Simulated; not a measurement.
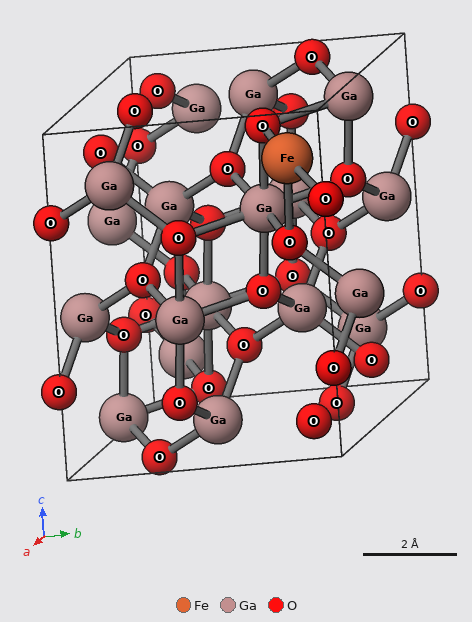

*The input geometry (ball-and-stick view of the cell of the calculation, seen slightly off an axis).*

**Run report: Ga15FeO24, single-point calculation (part 1 of 2)**

The run: single-point calculation of Ga15FeO24 (defect cell, 40 atoms in the cell). Method and program: DFT, PBEsol, plane waves, PAW, spin-polarised.

The structure derives from a Materials Project entry.

## What the program printed
```
Engine: dft, x86_64-unknown-linux-gnu
Pseudopotentials: kind: paw
Pseudopotential: Fe, paw, valence charge 16, recommended cutoff 420 eV (normal), Fe.paw
Pseudopotential: Ga, paw, valence charge 13, recommended cutoff 420 eV (normal), Ga.paw
Pseudopotential: O, paw, valence charge 6, recommended cutoff 420 eV (normal), O.paw
Functional definition: PBEsol
  exchange = pbesol_x
  correlation = pbesol_c
Crystal: 40 atoms, lattice volume = 422.394 Å³
Basis set: ecut = 420 eV, 8239 PW (Γ), exchange–correlation on 108×108×120 points (8 copies of the dense FFT grid, shifted against one another)
Bands: 220, of which v1, the nominal top of the filled ones, is band 178 counted from 1 (177 counted from 0)
Symmetry: 1 space group operations
Space group: P1 (ITA 1), of the structure as read, at distance tolerance 7.5e-5 Å
Magnetic group: BNS 1.1 (UNI 1), of the structure as read, at distance tolerance 7.5e-5 Å
k-points: 4 of 8 (time reversal used)
Non-local potential: Fe, projectors of the file, l = 0: 3, l = 1: 2, l = 2: 3, l = 3: 1
Non-local potential: Ga, projectors of the file, l = 0: 2, l = 1: 2, l = 2: 3, l = 3: 1
Non-local potential: O, projectors of the file, l = 0: 2, l = 1: 2, l = 2: 1
PAW form: soft (Blöchl's): semilocal exchange-correlation on the pseudo side does not see the compensation charge
PAW frozen core: Fe, regenerated for the run's functional, and the local potential with it (the file was generated under x = pbe(κ = 0.804, μ = 0.2195149727645171), c = pbe(β = 0.06672455060314922))
PAW frozen core: Ga, regenerated for the run's functional, and the local potential with it (the file was generated under x = pbe(κ = 0.804, μ = 0.2195149727645171), c = pbe(β = 0.06672455060314922))
PAW frozen core: O, regenerated for the run's functional, and the local potential with it (the file was generated under x = pbe(κ = 0.804, μ = 0.2195149727645171), c = pbe(β = 0.06672455060314922))
PAW one-centre angular grid: Fe, 590 points (default); XC on 64 Gauss nodes
PAW one-centre angular grid: Ga, 590 points (default); XC on 64 Gauss nodes
PAW one-centre angular grid: O, 110 points (default); XC on 64 Gauss nodes
Initial density: superposition of atomic densities (chi_scale 0.1, normalization cell, long waves kept (reshape's long-wave potential 0.07 eV rms))
Starting moments: Σ|m| = 4 μB on 1 of 40 sites
Initial wavefunctions: pseudopotential atomic-orbital guess
Functional: x = pbesol(κ = 0.804, μ = 0.12345679012345678), c = pbesol(β = 0.046)
SCF iter   1: F=—  HF=-74078.454551 eV  |F-HF|=—  |Δ(HF+E_count)|=         —  Δρ=5.64e-2 (↑5.64e-2 ↓5.07e-2)  dr2=2.31e1  dr2_m=6.42e-1  M=5.000 μB ∫|m|=5.002 μB  β_m=0.30  ethr=3.10e-3  ⟨swp⟩=6.0  Hψ=6177  notcnv=0  defer=3
Mixer restart at iter 1: flushing history
preconditioner: auto → Resta (q_TF=auto, 2.650 Å⁻¹)  ε∞=4.4  [insulator: Δε(μ)=0.385 eV  Ē_g=18.166 eV  σ=0.010 eV  W_gap=1.00  n_scr=130 (ndim 8)  ℏωp=33.7 eV  f_vac=0.000  D(μ)=0.00/eV (n_scr^D=0)  ε∞_Penn≈4.4]
spin=Collinear: Resta preconditioning applied to the charge; magnetization (m = ρ↑ − ρ↓) channel mixes plain (no charge-response kernel on spin).
SCF iter   2: F=—  HF=-74074.130522 eV  |F-HF|=—  |Δ(HF+E_count)|=    4.32e0  Δρ=3.59e-2 (↑3.59e-2 ↓3.43e-2)  dr2=9.29e0  dr2_m=3.95e-1  M=5.000 μB ∫|m|=5.007 μB  β_m=0.53  ethr=3.10e-3  ⟨swp⟩=3.0  Hψ=3511  notcnv=0  defer=289
SCF iter   3: F=—  HF=-74071.075027 eV  |F-HF|=—  |Δ(HF+E_count)|=    3.06e0  Δρ=1.06e-2 (↑1.05e-2 ↓1.06e-2)  dr2=1.20e0  dr2_m=2.17e-2  M=5.000 μB ∫|m|=5.021 μB  β_m=0.54  ethr=2.62e-3  ⟨swp⟩=3.0  Hψ=3047  notcnv=0  defer=289
SCF iter   4: F=—  HF=-74070.808160 eV  |F-HF|=—  |Δ(HF+E_count)|=   2.67e-1  Δρ=3.36e-3 (↑2.83e-3 ↓3.36e-3)  dr2=1.43e-1  dr2_m=1.27e-3  M=5.000 μB ∫|m|=5.035 μB  β_m=0.56  ethr=3.37e-4  ⟨swp⟩=2.5  Hψ=3390  notcnv=0  defer=286
SCF iter   5: F=—  HF=-74070.830761 eV  |F-HF|=—  |Δ(HF+E_count)|=         —  Δρ=1.57e-3 (↑1.53e-3 ↓1.57e-3)  dr2=2.83e-2  dr2_m=8.94e-5  M=5.000 μB ∫|m|=5.038 μB  β_m=0.56  ethr=4.04e-5  ⟨swp⟩=2.5  Hψ=3377  notcnv=0  defer=288
Mixer restart at iter 5: flushing history
SCF iter   6: F=—  HF=-74070.845093 eV  |F-HF|=—  |Δ(HF+E_count)|=   1.43e-2  Δρ=9.32e-4 (↑8.97e-4 ↓9.32e-4)  dr2=1.05e-2  dr2_m=2.66e-5  M=5.000 μB ∫|m|=5.039 μB  β_m=0.78  ethr=7.98e-6  ⟨swp⟩=2.5  Hψ=2261  notcnv=0  defer=288
SCF iter   7: F=—  HF=-74070.854709 eV  |F-HF|=—  |Δ(HF+E_count)|=   9.62e-3  Δρ=3.55e-4 (↑3.55e-4 ↓3.27e-4)  dr2=1.20e-3  dr2_m=1.66e-5  M=5.000 μB ∫|m|=5.039 μB  β_m=0.67  ethr=2.96e-6  ⟨swp⟩=2.0  Hψ=3008  notcnv=0  defer=288
SCF iter   8: F=—  HF=-74070.854270 eV  |F-HF|=—  |Δ(HF+E_count)|=   4.39e-4  Δρ=1.17e-4 (↑9.50e-5 ↓1.17e-4)  dr2=1.60e-4  dr2_m=6.34e-6  M=5.000 μB ∫|m|=5.039 μB  β_m=0.78  ethr=3.38e-7  ⟨swp⟩=2.0  Hψ=3080  notcnv=0  defer=288
SCF iter   9: F=—  HF=-74070.854373 eV  |F-HF|=—  |Δ(HF+E_count)|=   1.04e-4  Δρ=5.06e-5 (↑4.65e-5 ↓5.06e-5)  dr2=3.41e-5  dr2_m=4.59e-7  M=5.000 μB ∫|m|=5.039 μB  β_m=0.75  ethr=4.51e-8  ⟨swp⟩=2.0  Hψ=3074  notcnv=0  defer=288
SCF iter  10: F=—  HF=-74070.854366 eV  |F-HF|=—  |Δ(HF+E_count)|=   7.09e-6  Δρ=1.58e-5 (↑1.58e-5 ↓1.57e-5)  dr2=2.83e-6  dr2_m=2.91e-7  M=5.000 μB ∫|m|=5.039 μB  β_m=0.85  ethr=9.62e-9  ⟨swp⟩=2.0  Hψ=3196  notcnv=0  defer=288
SCF iter  11: F=—  HF=-74070.854368 eV  |F-HF|=—  |Δ(HF+E_count)|=   2.01e-6  Δρ=1.78e-5 (↑1.12e-5 ↓1.78e-5)  dr2=2.78e-6  dr2_m=8.40e-8  M=5.000 μB ∫|m|=5.039 μB  β_m=0.75  ethr=7.97e-10  ⟨swp⟩=2.0  Hψ=3180  notcnv=0  defer=288
SCF iter  12: F=—  HF=-74070.854368 eV  |F-HF|=—  |Δ(HF+E_count)|=   3.34e-7  Δρ=5.07e-6 (↑4.22e-6 ↓5.07e-6)  dr2=2.28e-7  dr2_m=4.70e-9  M=5.000 μB ∫|m|=5.039 μB  β_m=0.72  ethr=7.82e-10  ⟨swp⟩=2.0  Hψ=3166  notcnv=0  defer=288
SCF iter  13: F=—  HF=-74070.854368 eV  |F-HF|=—  |Δ(HF+E_count)|=   6.65e-8  Δρ=1.40e-6 (↑1.15e-6 ↓1.40e-6)  dr2=2.18e-8  dr2_m=6.31e-10  M=5.000 μB ∫|m|=5.039 μB  β_m=0.75  ethr=6.43e-11  ⟨swp⟩=2.0  Hψ=3169  notcnv=0  defer=288
SCF iter  14: F=-74070.854368 eV  HF=-74070.854368 eV  |F-HF|=1.67e-8  |Δ(HF+E_count)|=   1.15e-8  Δρ=1.80e-6 (↑6.98e-7 ↓1.80e-6)  dr2=2.31e-8  dr2_m=1.67e-9  M=5.000 μB ∫|m|=5.039 μB  ethr=6.15e-12  ⟨swp⟩=8.2  Hψ=8171  notcnv=0
SCF 1 converged in 14 iterations: F = -74070.854368 eV  dr2 = 2.31e-8
  greatest PAW one-centre occupation: 1.003 electrons in one spin orbital (limit 2), on the Fe atom at site 0 (counted from 0), in its partial waves of l = 1
```

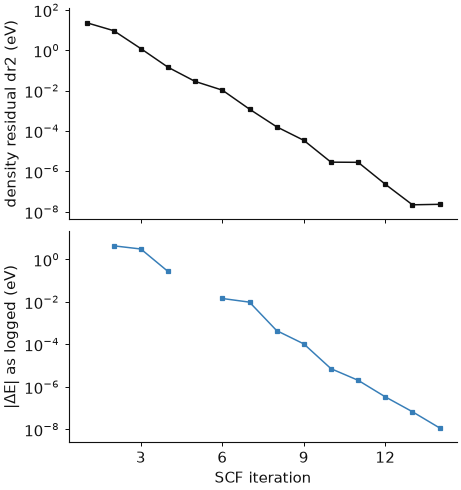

*Convergence of the self-consistent field: density residual dr2 and size of the energy change against the SCF iteration.*

The residual falls almost steadily, with no more than small rises.

```
SCF converged after 14 iterations
Magnetization: 5.0000 μB (180.0000 up, 175.0000 down)
Absolute magnetization: 5.0397 μB (∫|ρ↑−ρ↓|, with the PAW one-centre terms)
Spin contamination: 0.0046 ħ² per cell (⟨S²⟩ above its minimum at these occupations)
Per-site moments (μB) at R_I (Å): [(3.731242157369586, 0.8006516796609996), (0.0021753315813449314, 0.8009564891928904), (0.0021799589436759487, 0.8008823770940061), (0.0004082405927972846, 0.8000278037899811), (-2.4506183004385004e-5, 0.8007258056969019), (0.00036438690059679074, 0.7994729179080083), (0.0008610630449597124, 0.8011484794301845), (0.0004948574263468859, 0.8037581075164442), (0.003286792785026872, 0.7580864128765177), (0.003195078535710339, 0.7576933118340243), (0.0012180486853902574, 0.7587544985126851), (0.0012762162665672222, 0.7589048384377184), (0.0012564845915730254, 0.7593127453005897), (0.002838756538263926, 0.7570199017716066), (0.0001873890719066009, 0.7571057500017702), (0.002844687686748651, 0.7574525522711321), (0.11659097307047114, 0.7601875117926425), (0.0034042223524980353, 0.7603875498250816), (0.005470766161621668, 0.7602538598263818), (0.00249769167740596, 0.7596509913506376), (0.0009954168013044102, 0.7604405940598664), (0.0066268715210821795, 0.7580864128765177), (0.008077165587608357, 0.7576933118340243), (0.00163329542377958, 0.7594470595018252), (0.0033025907520095937, 0.7698710009867926), (0.003629158809507275, 0.7702875931178935), (0.06691604329985607, 0.7693090527381862), (0.06660321490149175, 0.7698339587624082), (0.08168431191778013, 0.7706725966081442), (0.007826678498569512, 0.7702350093493168), (0.004627163354699605, 0.7719196838250848), (0.0038906141731124854, 0.7711923645438622), (0.007320885261771289, 0.7574525522711321), (0.004001934604381814, 0.7571057500017702), (0.008458450090666102, 0.7570199017716066), (0.00017363128945964112, 0.7593127453005897), (0.004121145055702465, 0.7589048384377184), (0.0037996143256357195, 0.7587544985126851), (0.14597189705373353, 0.7607639308531579), (0.1465120030853027, 0.7601853512867452)]
Free energy (F): -74070.854368 eV
Harris-Foulkes:  -74070.854368 eV  (|F-HF|=1.67e-8)
Internal energy: -74070.854368 eV  (E = F + TS)
E sigma→0 (E₀):  -74070.854368 eV
Fermi energy:    9.370771 eV
--- Per-component energies (eV) ---
  E_band       = -781.658626
  E_kinetic    = 6281.154809
  E_local      = -37442.862937  (includes V_loc(G=0)·N_el)
  E_nonlocal   = 7899.146252
  E_hartree    = 16633.665126
  E_xc         = -2865.122638
  E_vxc        = -3236.112226  (∫ρ·V_xc dr)
  E_paw        = -34371.103231  (= ΣΔE_a)
  E_vpaw       = -7550.365651  (= ΣTr[D̂ρ^β])
  E_aug_tail   = 0.058053  (compensation charges beyond the density's cutoff)
  E_ewald      = -30219.760580
  E_core_change = 13.970779  (= ΣΔE_core)
  E_smearing   = -0.000000  (= −TS)
  E_closure    = -0.000000  (closes the sum)
  Σ components = -74070.854368   (vs F -74070.854368, Δ=0.00e0)
--- Forces (eV/Å), atoms counted from 1 ---
  atom   1  Fe     0.00022440     0.00047772    -0.00363295
  atom   2  Ga     0.00077016     0.00052450    -0.00358654
  atom   3  Ga     0.00225930    -0.00039929    -0.00213436
  atom   4  Ga    -0.00033614     0.00005893    -0.00218128
  atom   5  Ga     0.00046481    -0.00024159     0.00081007
  atom   6  Ga    -0.00055496     0.00036780     0.00181925
  atom   7  Ga     0.00084200     0.00033754     0.00223563
  atom   8  Ga     0.00071034    -0.00050725     0.00226167
  atom   9  Ga    -0.00078361    -0.00024793    -0.00055122
  atom  10  Ga    -0.00052939    -0.00112774    -0.00040793
  atom  11  Ga    -0.00210017     0.00139500    -0.00108745
  atom  12  Ga    -0.00299284     0.00009063     0.00058784
  atom  13  Ga     0.00069928     0.00045969    -0.00004734
  atom  14  Ga    -0.00141594     0.00297180     0.00000744
  atom  15  Ga    -0.00024307    -0.00061260    -0.00092732
  atom  16  Ga     0.00089832    -0.00256625    -0.00153013
  atom  17  O     -0.00220267    -0.00066526     0.00007975
  atom  18  O     -0.00040632    -0.00013401     0.00140734
  atom  19  O      0.00048534    -0.00054370     0.00103186
  atom  20  O     -0.00254819     0.00067236     0.00248645
  atom  21  O      0.00135758     0.00106452     0.00193788
  atom  22  O      0.00180473     0.00006196     0.00062306
  atom  23  O      0.00070956    -0.00095889     0.00021945
  atom  24  O     -0.00120777    -0.00021407    -0.00017883
  atom  25  O      0.00107618    -0.00068426     0.00127818
  atom  26  O      0.00159359     0.00081932     0.00075011
  atom  27  O      0.00095649     0.00146068     0.00116124
  atom  28  O      0.00077886    -0.00140415     0.00040064
  atom  29  O      0.00114305     0.00016690     0.00044993
  atom  30  O     -0.00023089    -0.00078085    -0.00099827
  atom  31  O      0.00002961     0.00111325    -0.00056841
  atom  32  O      0.00104188    -0.00042815     0.00069764
  atom  33  O      0.00068755    -0.00099773    -0.00060824
  atom  34  O      0.00179214    -0.00151455    -0.00014903
  atom  35  O      0.00148990     0.00141019    -0.00095257
  atom  36  O     -0.00126552     0.00128526     0.00135673
  atom  37  O     -0.00194741     0.00021596     0.00007293
  atom  38  O     -0.00246654    -0.00036311     0.00089075
  atom  39  O      0.00055551    -0.00100356    -0.00087084
  atom  40  O     -0.00113741     0.00044076    -0.00216091
  max |Σ_I F_I| component: 7.79e-6 eV/Å
--- Band table (eV; the first three rows and the last of 8) ---
  k-point 0 ↑: bands = ["-81.1414", "-47.3024", "-47.2691", "-47.2136", "-10.6866", "-10.1728", "-9.9526", "-9.9177", "-9.8444", "-9.7684", "-9.6864", "-9.6717", "-9.6590", "-9.5012", "-9.4319", "-9.4101", "-9.3425", "-9.3193", "-9.2915", "-9.2206", "-9.1773", "-9.1487", "-9.0808", "-9.0594", "-9.0333", "-9.0243", "-8.9971", "-8.9607", "-4.9197", "-4.9014", "-4.8873", "-4.8806", "-4.8630", "-4.8287", "-4.8218", "-4.8117", "-4.8043", "-4.7953", "-4.7846", "-4.7688",
      "-4.7561", "-4.7520", "-4.7472", "-4.7450", "-4.7366", "-4.7273", "-4.7220", "-4.7032", "-4.6975", "-4.6928", "-4.6876", "-4.6816", "-4.6742", "-4.6684", "-4.6670", "-4.6620", "-4.6486", "-4.6407", "-4.6286", "-4.6221", "-4.6167", "-4.6047", "-4.5999", "-4.5867", "-4.5797", "-4.5656", "-4.5550", "-4.5462", "-4.5297", "-4.5210", "-4.5115", "-4.4878", "-4.4738", "-4.4646", "-4.4510", "-4.4462", "-4.4409", "-4.4370", "-4.4287", "-4.4222",
      "-4.4134", "-4.4066", "-4.3986", "-4.3954", "-4.3888", "-4.3819", "-4.3731", "-4.3668", "-4.3533", "-4.3381", "-4.3073", "-4.2682", "-4.2518", "-4.1533", "-4.0622", "-4.0280", "-3.9102", "-3.8756", "-3.8058", "-3.7605", "-3.7133", "-3.6592", "-3.6264", "0.9606", "1.2097", "1.3976", "1.6769", "1.7949", "1.9401", "1.9798", "2.2492", "2.4636", "2.6339", "2.7440", "2.8683", "2.9186", "2.9737", "3.1984", "3.2830", "3.4249",
      "3.5717", "3.6707", "3.7535", "3.9280", "4.0268", "4.1038", "4.1546", "4.2662", "4.3693", "4.4780", "4.6046", "4.6907", "4.7873", "4.8367", "4.9582", "4.9649", "5.0043", "5.0815", "5.2105", "5.2781", "5.3530", "5.4343", "5.4931", "5.5465", "5.6961", "5.7832", "5.8407", "5.8966", "5.9874", "6.0671", "6.1145", "6.1889", "6.2699", "6.3459", "6.4588", "6.5040", "6.6278", "6.6501", "6.7188", "6.8335",
      "6.8744", "6.9095", "6.9762", "7.0032", "7.0711", "7.1755", "7.2003", "7.2677", "7.2954", "7.3529", "7.3997", "7.4216", "7.4501", "7.5746", "7.6758", "7.8251", "7.8988", "7.9208", "8.7938", "8.8705", "11.2409", "13.6801", "13.7440", "13.9069", "14.0339", "14.1475", "14.2556", "14.3991", "14.5529", "14.7476", "14.8390", "14.9655", "15.2247", "15.2827", "15.6707", "15.9521", "16.0053", "16.0977", "16.3743", "16.4771",
      "16.6359", "16.8281", "16.9114", "17.1305", "17.3725", "17.4470", "17.7299", "18.0542", "18.1163", "18.2427", "18.4811", "18.6359", "18.7420", "18.8509", "19.0336", "19.2440", "19.2980", "19.3350", "19.4511", "19.7856"]
```

Cost: the run behind this (40 atoms in its input) took 2.3 min of wall time on 4 threads of AMD EPYC (Zen 3), with a peak memory of 2.3 GiB. The command was `dft run input.yaml --threads 4 --pin off --max-ram 8192MiB --backend cpu --events-out ev --progress --plain --runs-dir out`. The host was shared with other jobs. The program was a development build.
